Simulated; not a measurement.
# Run report: K$_{2}$MnF$_{6}$, single-point calculation (part 1 of 2)

The run: single-point calculation of K$_{2}$MnF$_{6}$ (9 atoms in the cell). Method and program: DFT PBE+U, scalar-relativistic, plane waves, PAW, Ueff = 3.9 eV on Mn d, spin-polarised.

The structure derives from a Materials Project entry. Figures and captions count atoms from 1; the log counts them from 0 in places.

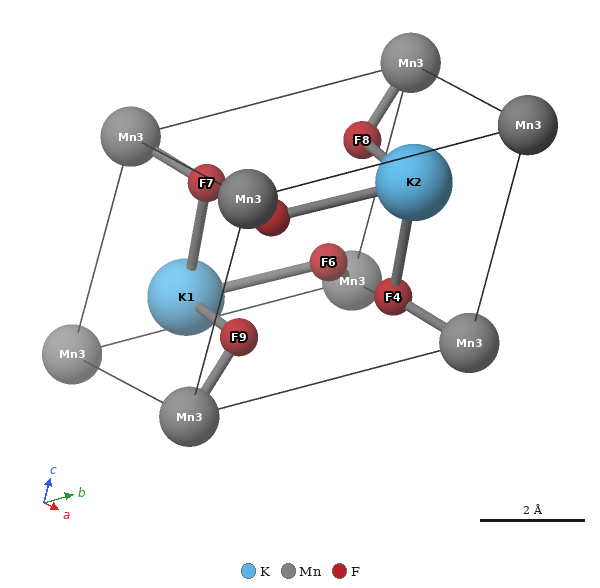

Figure 1. The structure as given in the input (ball-and-stick view of the cell of the calculation, seen slightly off an axis; atoms are numbered from 1 in the order of the input).

Key numbers

```tsv
quantity	value
outcome	converged
space group (tolerance 0.01 Å)	I4mm (107)
electrons treated	75
free energy	−11829.6664 eV
Fermi energy	3.403 eV
gap on the k-point mesh	3.65 eV
net moment of the cell	3.00 μB
integrated absolute moment	3.35 μB
pressure	5.25 GPa
largest force (length of the vector)	1.460 eV/Å
hardware	2 threads of Arm Neoverse N1, 98 GiB of memory available, shared host
wall time	2 min (CPU time 3.9 min)
peak memory	0.61 GiB
```

The cell is under a pressure of 5.2 GPa at this level, so it is not at its equilibrium volume.

Input file
```yaml
crystal:
  lattice:
    - [0.0, 4.0345945914, 4.0345945914]
    - [4.0345945914, 0.0, 4.0345945914]
    - [4.0345945914, 4.0345945914, 0.0]
  atoms:
    - { symbol: K, position: [0.25, 0.25, 0.25] }
    - { symbol: K, position: [0.75, 0.75, 0.75] }
    - { symbol: Mn, position: [0.0, 0.0, 0.0], spin: 2.52 }
    - { symbol: F, position: [0.775332, 0.775332, 0.224668], spin: 0.01 }
    - { symbol: F, position: [0.775332, 0.224668, 0.775332], spin: 0.01 }
    - { symbol: F, position: [0.224668, 0.775332, 0.224668], spin: 0.01 }
    - { symbol: F, position: [0.224668, 0.224668, 0.775332], spin: 0.01 }
    - { symbol: F, position: [0.2184715906, 0.7815284094, 0.7815284094], spin: 0.01 }
    - { symbol: F, position: [0.775332, 0.224668, 0.224668], spin: 0.01 }
magnetization:
  spin_polarized: true
basis:
  ecutwfc: 420
  fft_grid_basis: typed
kpoints:
  mp_grid: { grid: [6, 6, 6] }
hamiltonian:
  xc: pbe
  hubbard: { sites: [{ species: Mn, l: d, u_eff: 3.9 }] }
  pseudopotentials: { kind: paw }
scf:
  occupations: { method: gaussian, width: 0.05 }
output:
  forces: true
  stress: true
  eigenvalues: true
  bader: true
  write_density: true
  volumetric_format: npy
  populations: true
```

Command:
```bash
dft run input.yaml --threads 2 --pin off --max-ram 4096MiB --backend cpu --events-out ev --progress --plain --runs-dir out
```

Output
```
K: projections on atomic orbitals take those of the free atom [Ne] 3s2 3p6 4s1, of charge +0.00 (hamiltonian.pseudopotentials.projection_atoms); the dataset's partial waves leave at most 2.3e-7 of an orbital's norm unspanned inside its sphere
Mn: projections on atomic orbitals take those of the free atom [Ne] 3s2 3p6 3d5 4s2, of charge +0.00 (hamiltonian.pseudopotentials.projection_atoms); the dataset's partial waves leave at most 9.0e-7 of an orbital's norm unspanned inside its sphere
F: projections on atomic orbitals take those of the free atom [He] 2s2 2p5, of charge +0.00 (hamiltonian.pseudopotentials.projection_atoms); the dataset's partial waves leave at most 1.6e-8 of an orbital's norm unspanned inside its sphere
Engine: dft, aarch64-unknown-linux-gnu
Pseudopotentials: kind: paw
Pseudopotential: K, paw, valence charge 9, recommended cutoff 420 eV (normal), K.paw
Pseudopotential: Mn, paw, valence charge 15, recommended cutoff 420 eV (normal), Mn.paw
Pseudopotential: F, paw, valence charge 7, recommended cutoff 420 eV (normal), F.paw
Functional definition: PBE
  parameter kappa = 0.804
  parameter beta = 0.06672455060314922
  exchange = pbe_x(kappa = kappa, mu = beta*pi^2/3)
  correlation = pbe_c(beta = beta)
Crystal: 9 atoms, lattice volume = 131.350 Å³
Basis set: ecut = 420 eV, 2637 PW (Γ), exchange–correlation on 80×80×80 points (8 copies of the dense FFT grid, shifted against one another)
Bands: 48, of which v1, the nominal top of the filled ones, is band 38 counted from 1 (37 counted from 0)
Symmetry: 8 space group operations
Space group: I4mm (ITA 107), of the structure as read, at distance tolerance 5.1e-5 Å
Magnetic group: BNS 107.227 (UNI 887), of the structure as read, at distance tolerance 5.1e-5 Å
k-points: 30 of 216 (time reversal used)
Non-local potential: K, projectors of the file, l = 0: 3, l = 1: 2, l = 2: 2
Non-local potential: Mn, projectors of the file, l = 0: 3, l = 1: 2, l = 2: 3, l = 3: 1
Non-local potential: F, projectors of the file, l = 0: 2, l = 1: 2, l = 2: 1
PAW form: soft (Blöchl's): semilocal exchange-correlation on the pseudo side does not see the compensation charge
PAW one-centre angular grid: K, 110 points (default); XC on 64 Gauss nodes
PAW one-centre angular grid: Mn, 590 points (default); XC on 64 Gauss nodes
PAW one-centre angular grid: F, 110 points (default); XC on 64 Gauss nodes
Initial density: superposition of atomic densities (chi_scale 0.1, normalization cell, long waves kept (reshape's long-wave potential 0.01 eV rms))
Starting moments: Σ|m| = 2.58 μB on 7 of 9 sites
Initial wavefunctions: pseudopotential atomic-orbital guess
Functional: x = pbe(κ = 0.804, μ = 0.2195149727645171), c = pbe(β = 0.06672455060314922)
SCF iter   1: F=—  HF=-11848.273095 eV  |F-HF|=—  |Δ(HF+E_count)|=         —  Δρ=2.69e-1 (↑1.62e-1 ↓2.69e-1)  dr2=2.44e2  dr2_m=5.05e0  M=0.385 μB ∫|m|=0.821 μB  β_m=0.30  ethr=3.10e-3  ⟨swp⟩=8.0  Hψ=12354  notcnv=0  defer=21
preconditioner: auto → Kerker (q_TF=auto, 2.485 Å⁻¹)  [metal: Δε(μ)=0.010 eV  Ē_g=13.965 eV  σ=0.050 eV  W_gap=0.11  n_scr=26 (ndim 8)  ℏωp=25.7 eV  f_vac=0.043  D(μ)=16.86/eV (n_scr^D=258)]
spin=Collinear: Kerker preconditioning applied to the charge; magnetization (m = ρ↑ − ρ↓) channel mixes plain (no charge-response kernel on spin).
SCF iter   2: F=—  HF=-11833.512979 eV  |F-HF|=—  |Δ(HF+E_count)|=    1.48e1  Δρ=1.03e-1 (↑6.37e-2 ↓1.03e-1)  dr2=2.33e1  dr2_m=1.50e0  M=3.000 μB ∫|m|=3.154 μB  β_m=1.00  ethr=3.10e-3  ⟨swp⟩=5.7  Hψ=10392  notcnv=0  defer=201
preconditioner: auto → Resta (q_TF=auto, 2.485 Å⁻¹)  ε∞=3.5  [insulator: Δε(μ)=2.255 eV  Ē_g=16.194 eV  σ=0.050 eV  W_gap=1.00  n_scr=26 (ndim 8)  ℏωp=25.7 eV  f_vac=0.029  D(μ)=0.00/eV (n_scr^D=0)  ε∞_Penn≈3.5]
spin=Collinear: Resta preconditioning applied to the charge; magnetization (m = ρ↑ − ρ↓) channel mixes plain (no charge-response kernel on spin).
SCF iter   3: F=—  HF=-11830.122912 eV  |F-HF|=—  |Δ(HF+E_count)|=    3.39e0  Δρ=4.83e-2 (↑3.75e-2 ↓4.83e-2)  dr2=7.96e0  dr2_m=4.91e-2  M=3.000 μB ∫|m|=3.270 μB  β_m=0.30  ethr=3.10e-3  ⟨swp⟩=4.0  Hψ=6538  notcnv=0  defer=267
SCF iter   4: F=—  HF=-11830.661300 eV  |F-HF|=—  |Δ(HF+E_count)|=   5.38e-1  Δρ=5.78e-2 (↑5.78e-2 ↓3.81e-2)  dr2=9.90e0  dr2_m=2.13e-1  M=3.000 μB ∫|m|=3.378 μB  β_m=1.00  ethr=3.10e-3  ⟨swp⟩=4.0  Hψ=7308  notcnv=0  defer=268
SCF iter   5: F=—  HF=-11829.334387 eV  |F-HF|=—  |Δ(HF+E_count)|=    1.33e0  Δρ=1.42e-2 (↑8.79e-3 ↓1.42e-2)  dr2=2.43e-1  dr2_m=1.12e-1  M=3.000 μB ∫|m|=3.335 μB  β_m=0.30  ethr=3.10e-3  ⟨swp⟩=3.4  Hψ=6328  notcnv=0  defer=265
SCF iter   6: F=—  HF=-11829.541461 eV  |F-HF|=—  |Δ(HF+E_count)|=   2.07e-1  Δρ=1.51e-2 (↑5.98e-3 ↓1.51e-2)  dr2=4.56e-1  dr2_m=5.55e-2  M=3.000 μB ∫|m|=3.318 μB  β_m=0.30  ethr=3.24e-4  ⟨swp⟩=2.8  Hψ=5627  notcnv=0  defer=265
SCF iter   7: F=—  HF=-11829.606910 eV  |F-HF|=—  |Δ(HF+E_count)|=   6.54e-2  Δρ=1.08e-2 (↑3.93e-3 ↓1.08e-2)  dr2=2.18e-1  dr2_m=3.01e-2  M=3.000 μB ∫|m|=3.318 μB  β_m=0.30  ethr=3.24e-4  ⟨swp⟩=2.2  Hψ=2995  notcnv=0  defer=265
SCF iter   8: F=—  HF=-11829.621159 eV  |F-HF|=—  |Δ(HF+E_count)|=   1.42e-2  Δρ=5.48e-3 (↑2.67e-3 ↓5.48e-3)  dr2=1.63e-2  dr2_m=1.92e-2  M=3.000 μB ∫|m|=3.327 μB  β_m=0.30  ethr=2.91e-4  ⟨swp⟩=2.4  Hψ=3993  notcnv=0  defer=265
SCF iter   9: F=—  HF=-11829.642749 eV  |F-HF|=—  |Δ(HF+E_count)|=   2.16e-2  Δρ=4.00e-3 (↑2.17e-3 ↓4.00e-3)  dr2=7.01e-3  dr2_m=1.11e-2  M=3.000 μB ∫|m|=3.328 μB  β_m=0.30  ethr=2.17e-5  ⟨swp⟩=2.0  Hψ=3752  notcnv=0  defer=265
Mixer restart at iter 9: flushing history
spin-set hold released at iteration 9 (site moments contracting): the magnetisation degrees of freedom join the quasi-Newton model from the next iteration; the mixer history was flushed
SCF iter  10: F=—  HF=-11829.653318 eV  |F-HF|=—  |Δ(HF+E_count)|=   1.06e-2  Δρ=2.46e-3 (↑2.46e-3 ↓2.34e-3)  dr2=6.97e-4  dr2_m=6.64e-3  M=3.000 μB ∫|m|=3.330 μB  β_m=0.60  ethr=9.35e-6  ⟨swp⟩=2.0  Hψ=3963  notcnv=0  defer=265
SCF iter  11: F=—  HF=-11829.669368 eV  |F-HF|=—  |Δ(HF+E_count)|=   1.60e-2  Δρ=2.59e-3 (↑1.74e-3 ↓2.59e-3)  dr2=2.26e-2  dr2_m=4.78e-4  M=3.000 μB ∫|m|=3.327 μB  β_m=0.60  ethr=9.30e-7  ⟨swp⟩=2.0  Hψ=5131  notcnv=0  defer=265
SCF iter  12: F=—  HF=-11829.666339 eV  |F-HF|=—  |Δ(HF+E_count)|=   3.03e-3  Δρ=1.57e-4 (↑1.57e-4 ↓1.55e-4)  dr2=6.53e-5  dr2_m=1.16e-5  M=3.000 μB ∫|m|=3.331 μB  β_m=0.78  ethr=9.30e-7  ⟨swp⟩=2.0  Hψ=5174  notcnv=0  defer=265
SCF iter  13: F=—  HF=-11829.666374 eV  |F-HF|=—  |Δ(HF+E_count)|=   3.47e-5  Δρ=7.92e-5 (↑7.92e-5 ↓7.59e-5)  dr2=1.83e-5  dr2_m=1.02e-6  M=3.000 μB ∫|m|=3.332 μB  β_m=0.79  ethr=8.71e-8  ⟨swp⟩=2.5  Hψ=5047  notcnv=0  defer=265
SCF iter  14: F=—  HF=-11829.666374 eV  |F-HF|=—  |Δ(HF+E_count)|=   5.94e-7  Δρ=3.60e-5 (↑3.60e-5 ↓2.39e-5)  dr2=4.98e-6  dr2_m=9.64e-8  M=3.000 μB ∫|m|=3.332 μB  β_m=0.85  ethr=2.44e-8  ⟨swp⟩=2.0  Hψ=4796  notcnv=0  defer=265
SCF iter  15: F=—  HF=-11829.666374 eV  |F-HF|=—  |Δ(HF+E_count)|=   9.33e-9  Δρ=1.41e-5 (↑1.37e-5 ↓1.41e-5)  dr2=7.86e-7  dr2_m=1.83e-8  M=3.000 μB ∫|m|=3.332 μB  β_m=0.85  ethr=6.63e-9  ⟨swp⟩=2.0  Hψ=3987  notcnv=0  defer=265
SCF iter  16: F=—  HF=-11829.666374 eV  |F-HF|=—  |Δ(HF+E_count)|=   5.46e-8  Δρ=1.14e-5 (↑1.11e-5 ↓1.14e-5)  dr2=4.39e-7  dr2_m=3.40e-9  M=3.000 μB ∫|m|=3.332 μB  β_m=0.73  ethr=1.05e-9  ⟨swp⟩=2.0  Hψ=4489  notcnv=0  defer=265
SCF iter  17: F=-11829.666374 eV  HF=-11829.666374 eV  |F-HF|=2.73e-8  |Δ(HF+E_count)|=   6.85e-8  Δρ=3.16e-6 (↑3.10e-6 ↓3.16e-6)  dr2=4.08e-8  dr2_m=2.35e-10  M=3.000 μB ∫|m|=3.332 μB  ethr=1.33e-10  ⟨swp⟩=11.5  Hψ=14675  notcnv=0
SCF 1 converged in 17 iterations: F = -11829.666374 eV  dr2 = 4.08e-8
  greatest PAW one-centre occupation: 1.000 electrons in one spin orbital (limit 2), on the Mn atom at site 2 (counted from 0), in its partial waves of l = 0
```

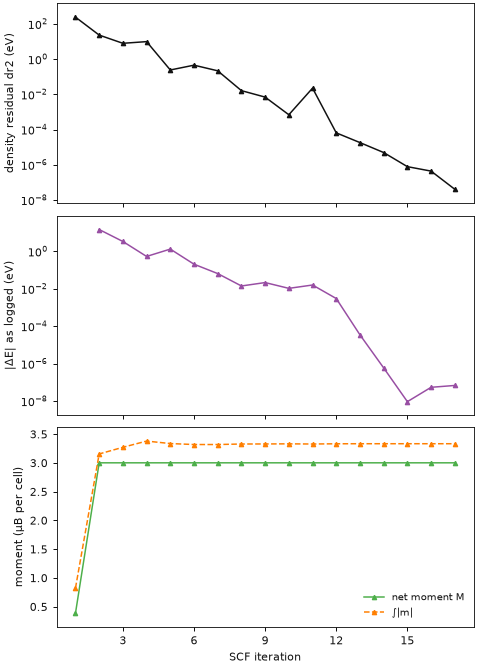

Figure 2. Convergence of the self-consistent field: density residual dr2, size of the energy change and magnetic moment against the SCF iteration. The residual comes down, with one marked jump up, by a factor of about 30, at step 11. The net moment goes from 0.4 to 3.0 μB per cell.

```
SCF converged after 17 iterations
Magnetization: 3.0000 μB (39.0000 up, 36.0000 down)
Absolute magnetization: 3.3527 μB (∫|ρ↑−ρ↓|, with the PAW one-centre terms)
Spin contamination: 0.0433 ħ² per cell (⟨S²⟩ above its minimum at these occupations)
Per-site moments (μB) at R_I (Å): [(0.001416701957944694, 1.179833627463952), (0.0014167019579449929, 1.1798336274639518), (2.460516880266265, 0.727191545692685), (0.005440724706424304, 0.7478165455700406), (0.005440724706424492, 0.7478165455700406), (0.005440724706424498, 0.7478165455700406), (0.005440724706424441, 0.7478165455700406), (0.017633258637229737, 0.727191545692685), (0.009466332375746091, 0.7478165455700406)]
Free energy (F): -11829.666374 eV
Harris-Foulkes:  -11829.666374 eV  (|F-HF|=2.73e-8)
Internal energy: -11829.666374 eV  (E = F + TS)
E sigma→0 (E₀):  -11829.666374 eV
Fermi energy:    3.403139 eV
```
